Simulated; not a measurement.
# CHBCl (quartet): inputs that go wrong

2 inputs are run for CHBCl (quartet) as typed; the log has to tell whether the result can be used and what must change.

The runs use an electronic-structure code, Gaussian basis; the settings change from run to run.

26 further runs of the same task are left out: 9 that didn't finish, 17 set aside as unsound or not needed.

### Step 1. The geometry

The geometry is a PBE0/def2-TZVP stationary point (not a proven minimum).

4 atoms, charge 0, spin multiplicity 4.

Atoms are counted from 1 here; the program's logs count them from 0.

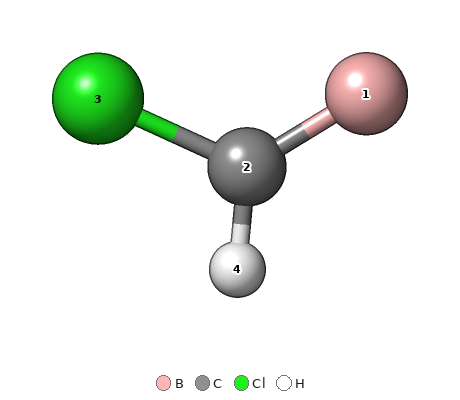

The structure; boron pink, carbon grey, chlorine green, hydrogen white; atoms are numbered from 1 in the order of the file.

### Step 2. Attempt 1

The input, in.yaml:

```yaml
crystal:
  periodic: [false, false, false]
  atoms:
    - {symbol: B, position_ang: [0.000000, -0.449484, 1.928752]}
    - {symbol: C, position_ang: [0.000000, 0.465571, 0.769072]}
    - {symbol: Cl, position_ang: [0.000000, -0.064811, -0.871300]}
    - {symbol: H, position_ang: [0.000000, 1.552953, 0.795047]}
basis:
  gaussian: {orbitals: STO-3G, fitting: {mean_field: def2-universal-jkfit}}
magnetization: {spin_polarized: false, initial_magnetization: 3}
correlation: {method: sc_nevpt2, electrons: outside_noble_gas, active_space: {window: {electrons: 5, orbitals: 5}, places: [1, 2]}}
```

Command:

```sh
$ dft run in.yaml --threads 1 --pin off --events-out ev --progress --plain --max-ram 2393MiB
```

The program printed:

```text
Error: invalid value for `correlation.active_space`: name one of window, places and ras
```

Run time: 0.03 s. Hardware: 1 thread of Intel Xeon Platinum 8488C, shared host.

What is wrong: The run was refused. The active space is defined twice. To mend it, keep one definition.

### Step 3. Attempt 2

The input, in.yaml:

```yaml
crystal:
  periodic: [false, false, false]
  atoms:
    - {symbol: B, position_ang: [0.000000, 0.465571, 0.819072]}
    - {symbol: C, position_ang: [0.000000, 0.465571, 0.769072]}
    - {symbol: Cl, position_ang: [0.000000, -0.064811, -0.871300]}
    - {symbol: H, position_ang: [0.000000, 1.552953, 0.795047]}
basis:
  gaussian: {orbitals: cc-pVDZ}
magnetization: {spin_polarized: true, initial_magnetization: 3}
correlation: {method: mp2, electrons: all}
```

Same command.

The program printed:

```text
Functional definition: HF
  name "HF"
  cite "Fock, Z. Phys. 61, 126 (1930) doi:10.1007/BF01340294"
  parent pbe
  exchange = exact_x
  correlation = 0
503 factors; integrals over basis functions are off by at most 1.2e-3 eV
mean field evaluation 1: about -7376.3516 eV, gradient 6.6e1 eV
mean field evaluation 2: about -7378.2745 eV, gradient 6.6e1 eV
mean field evaluation 4: about -7395.2131 eV, gradient 4.9e0 eV
mean field evaluation 8: about -7395.7474 eV, gradient 6.9e-1 eV
mean field evaluation 16: about -7395.7606 eV, gradient 1.5e-6 eV
mean field evaluation 32: about -7397.2994 eV, gradient 6.6e-2 eV
mean field evaluation 64: about -7380.4069 eV, gradient 6.2e1 eV
mean field evaluation 96: about -7396.0096 eV, gradient 5.7e0 eV
mean field evaluation 128: about -7395.7606 eV, gradient 6.6e-6 eV
a density is far from that of the atoms, so the factors are made again for it
576 factors; integrals over basis functions are off by at most 2.4e-4 eV
mean field evaluation 160: about -7397.2873 eV, gradient 4.0e-1 eV
mean field evaluation 192: about -7378.3262 eV, gradient 6.3e1 eV
mean field evaluation 224: about -7397.2996 eV, gradient 2.1e-1 eV
mean field -7397.29992358 eV, -271.8457581216 hartree, gradient 2.2e-6 eV, S^2 3.756876; 9 other end points of the search recorded, 0 dependent functions left out
reference -7397.29992358 eV, -271.8457581216 hartree; 16, 13 occupied and 35, 38 virtual orbitals, 576 factors
second order -5.23814874 eV of doubles, -0.00000000 eV of singles
Total energy: -7402.53807233 eV, -272.0382565374 hartree
```

Run time: 2.4 s. Hardware: 1 thread of Intel Xeon Platinum 8488C, shared host.

Diagnosis: The run converged, which proves nothing about the input. One atom lies on top of another. The shortest distance is 0.05 Å, against 1.09 Å in the geometry of step 1. Its energy belongs to another geometry. Cure: restore its position.

### Step 4. Summary

| attempt | level | ended | cause | time |
| --- | --- | --- | --- | --- |
| 1 | NEVPT2(5,5)/STO-3G | refused | the active space is defined twice | 0.03 s |
| 2 | MP2 on UHF/cc-pVDZ | converged | one atom lies on top of another | 2.4 s |

1 refused, 1 converged. The input that converges on a wrong geometry or spin is the dangerous one: no error points at it, so geometry and ⟨S²⟩ have to be checked.
